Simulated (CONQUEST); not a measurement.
Converge calculation of C

The run: converge calculation of C (4 atoms in the cell). Method and program: Kohn-Sham DFT of a periodic cell, PBE, PseudoDojo NC PBE, no spin polarisation (CONQUEST 1.3).

The structure derives from an entry of the Crystallography Open Database. It belongs to a series of runs on one base structure; here: basis = SZ.

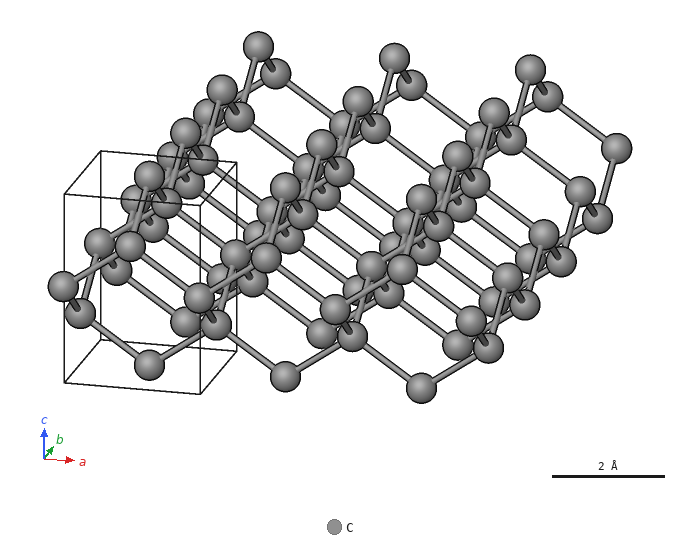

Figure 1. The structure as given in the input (ball-and-stick view of the cell of the calculation, repeated 3 × 4 × 1, seen slightly off an axis).

The input
```
IO.Title C
IO.Coordinates coords.dat
IO.FractionalAtomicCoords T
IO.Iprint 2
IO.Iprint_init 1
General.NumberOfSpecies 1
General.PseudopotentialType hamann
AtomMove.TypeOfRun static
AtomMove.FullStress T
Grid.GridCutoff 120
DM.SolutionMethod diagon
Diag.MPMesh T
Diag.GammaCentred T
Diag.MPMeshX 8
Diag.MPMeshY 8
Diag.MPMeshZ 6
Diag.kT 0.00183747
minE.SCTolerance 1e-6
SC.MaxIters 100
IO.AtomChargeOutput T
%block ChemicalSpeciesLabel
1 12.010 C
%endblock
```

Run on 1 thread of Intel Xeon @ 2.50GHz (Skylake/Cascade Lake), 16 GiB of memory available, shared host.

Run as:
```bash
OMP_NUM_THREADS=1 Conquest
```

Output
```
Simulation cell dimensions:     4.7660 a0 x     4.7660 a0 x     6.7402 a0

      Atomic coordinates (a0)
         Atom         X         Y         Z  Species
            1    2.3206    4.7369    5.0814        1
            2    4.7036    2.3539    1.7114        1
            3    2.3528    2.3629    0.0716        1
            4    4.7358    4.7459    3.4417        1

         Monkhorst-Pack mesh:   8 x   8 x   6 gamma-centred
        This calculation includes non-local pseudopotentials,
         with a maximum core radius of      6.24713685

    Job title: C
    Job to be run: static calculation

    Ground state search:
      Support functions represented with PAO basis
      1:1 PAO to SF mapping
      Non-spin-polarised electrons
      Solving for the K matrix using diagonalisation
      Using Fermi-Dirac smearing

    Integration grid size:     24 x   24 x   36

    Integration grid spacing:  0.199 a0 x 0.199 a0 x 0.187 a0

    Number of species:  1
    --------------------------------------------------------
    |   #  mass (au)  Charge (e)  SF Rad (a0)  NSF  Label  |
    --------------------------------------------------------
    |   1     12.010       4.000        6.553    4  C      |
    --------------------------------------------------------
          SCF tolerance:                 0.00000100
          SCF iterations:               100

    The functional used will be GGA PBE96

           radial cut-off to be used is taken to be max PAO cut-off radius for this species:    6.247137

           greatest ang. mom. for making density from PAOs:  1
    Minimum blocs/proc is      324. Maximum blocs/proc is      324
    set_atom_dens: In set_atomic_density, electrons :      16.000000000000
 matrix_size & matrix_size_padH =           16          16

    Screened ion int: energy:     -14.953775856654 Ha

    new_SC_potl: Starting.  Tolerance:  0.10000E-05

    PulayMixSC: Starting Pulay mixing, A_up =  0.500 A_dn =  0.500
    PulayMixSC: Spin non-polarised calculation.
          Harris-Foulkes Energy            :       -23.946204144039754 Ha
          (TS=0 as O(N) or entropic contribution is negligible)
          DFT Total Energy                 :       -23.938915040573690 Ha
          Total number of electrons        :        16.000000000000099
    PulayMixSC: Pulay iteration     1 residual:              0.52572E-02
          Harris-Foulkes Energy            :       -23.940703549001768 Ha
          (TS=0 as O(N) or entropic contribution is negligible)
          DFT Total Energy                 :       -23.939018417665025 Ha
          Total number of electrons        :        15.999997522549501
    PulayMixSC: Pulay iteration     2 residual:              0.26049E-02
          Harris-Foulkes Energy            :       -23.939048547863472 Ha
          (TS=0 as O(N) or entropic contribution is negligible)
          DFT Total Energy                 :       -23.939048496499360 Ha
          Total number of electrons        :        15.999995107474660
    PulayMixSC: Pulay iteration     3 residual:              0.23102E-04
          Harris-Foulkes Energy            :       -23.939048504137233 Ha
          (TS=0 as O(N) or entropic contribution is negligible)
          DFT Total Energy                 :       -23.939048502776608 Ha
          Total number of electrons        :        15.999995118269540
    PulayMixSC: Pulay iteration     4 residual:              0.21648E-05
          Harris-Foulkes Energy            :       -23.939048504596602 Ha
          (TS=0 as O(N) or entropic contribution is negligible)
          DFT Total Energy                 :       -23.939048502753010 Ha
          Total number of electrons        :        15.999995122795681
    PulayMixSC: Pulay iteration     5 residual:              0.17980E-05
          Harris-Foulkes Energy            :       -23.939048502806216 Ha
          (TS=0 as O(N) or entropic contribution is negligible)
          DFT Total Energy                 :       -23.939048502796659 Ha
          Total number of electrons        :        15.999995120837921
    PulayMixSC: Pulay iteration     6 residual:              0.40438E-07
    PulayMixSC: Reached SCF tolerance of  0.40438E-07 after      6 iterations
      | Number of electrons      =        15.999995
      |* band energy as 2Tr[K.H] =        -9.517577200651866 Ha
      |  screened ion-ion energy =       -14.953775856654437 Ha
      |  Ha correction           =        -0.296334341134579 Ha
      |  XC correction           =         0.828638587720173 Ha
      |* Harris-Foulkes energy   =       -23.939048502806216 Ha
      |* DFT total energy        =       -23.939048502796659 Ha
      |  estimated accuracy      =        -0.000000000009557 Ha

    force: Forces on atoms (Ha/a0)
    force:  Atom   X              Y              Z
    force:     1   0.0174382537   0.0041092740   0.0231379503
    force:     2   0.0174382537   0.0041092740   0.0231379503
    force:     3  -0.0174462419  -0.0041427702  -0.0231154848
    force:     4  -0.0174462419  -0.0041427702  -0.0231154848

    force: Maximum force :        0.02313795(Ha/a0) on atom         1 in z direction
    force: Force Residual:        0.02925921 Ha/a0
    force: Total stress:        -29.11080396     0.00074994    -3.90603146 GPa
                             0.00074994   -18.10185449     0.90755126
                            -3.90603146     0.90755126   -23.39180563
    force: Average pressure:     23.53482136 GPa

    force: Finished force
    get_E_and_F: Change in energy during last step of electronic optimisation:  0.17904E-08

    BIBLIOGRAPHY: Please consider citing the following references in the conquest.bib file

    CONQUEST:         Bowler2002pt, Miyazaki2004, Nakata2020
    Basis:            Bowler2019
    DM:               Bowler:2006xr
    Pseudopotentials: Hamann2013, Bowler2019
    XC functional:    Perdew1996
```

File coords.dat
```
    4.7660140857     0.0000000000     0.0000000000
    0.0000000000     4.7660140857     0.0000000000
    0.0000000000     0.0000000000     6.7401617577
4
  0.4869090000   0.9938910000   0.7539040000 1 T T T
  0.9869090000   0.4938910000   0.2539040000 1 T T T
  0.4936560000   0.4957810000   0.0106210000 1 T T T
  0.9936560000   0.9957810000   0.5106210000 1 T T T
```

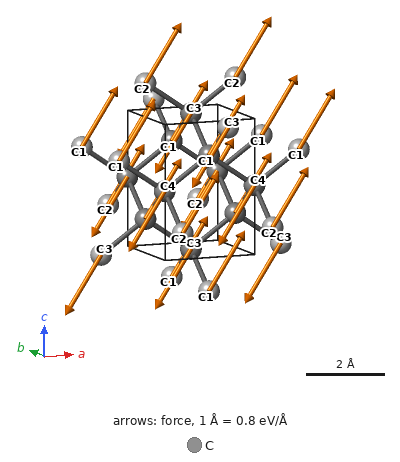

Figure 2. Forces on the atoms as orange arrows (ball-and-stick view of the cell of the calculation, seen slightly off an axis; neighbours outside the cell are drawn fainter; atoms are numbered from 1 in the order of the input). The largest act on all 4 C atoms (1.50 eV/Å). The geometry is not a stationary point of this energy.

Results in brief

| quantity | value |
| --- | --- |
| outcome | converged |
| space group (tolerance 0.01 Å) | C2/m (12) |
| electrons treated | 16 |
| free energy | −651.4147 eV |
| Fermi energy of the self-consistent step | −5.950 eV |
| gap on the k-point mesh | 5.48 eV |
| pressure | 23.53 GPa |
| largest force (length of the vector) | 1.505 eV/Å |
| wall time | 22 s |
| peak memory | 0.14 GiB |

Remarks

Points of doubt noted for this run: small atomic basis. The cell is under a pressure of 24 GPa at this level, so it is not at its equilibrium volume.
